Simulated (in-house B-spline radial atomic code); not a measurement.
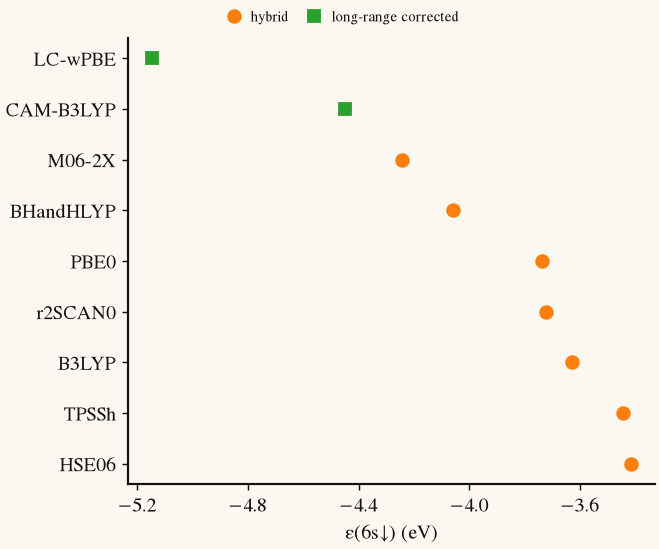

System: the neutral promethium atom, configuration [Xe] 4f5 6s2 (high spin). All runs are non-relativistic, spin-polarised and spherical, computed with an in-house B-spline radial code. The plot shows the eigenvalue (eV) of the 6s down orbital by 9 methods.

**How much do the methods differ, and in which order?**

The deepest is LC-wPBE (−5.15) and the shallowest HSE06 (−3.42), a spread of 1.73 eV. In order (eV): LC-wPBE (−5.15), CAM-B3LYP (−4.45), M06-2X (−4.24), BHandHLYP (−4.06), PBE0 (−3.74), r2SCAN0 (−3.72), B3LYP (−3.63), TPSSh (−3.44), HSE06 (−3.42).

Timing: 9 timed runs behind this took 0.6 to 4.8 s of wall time each (median 0.9 s), on one thread (processor not recorded).
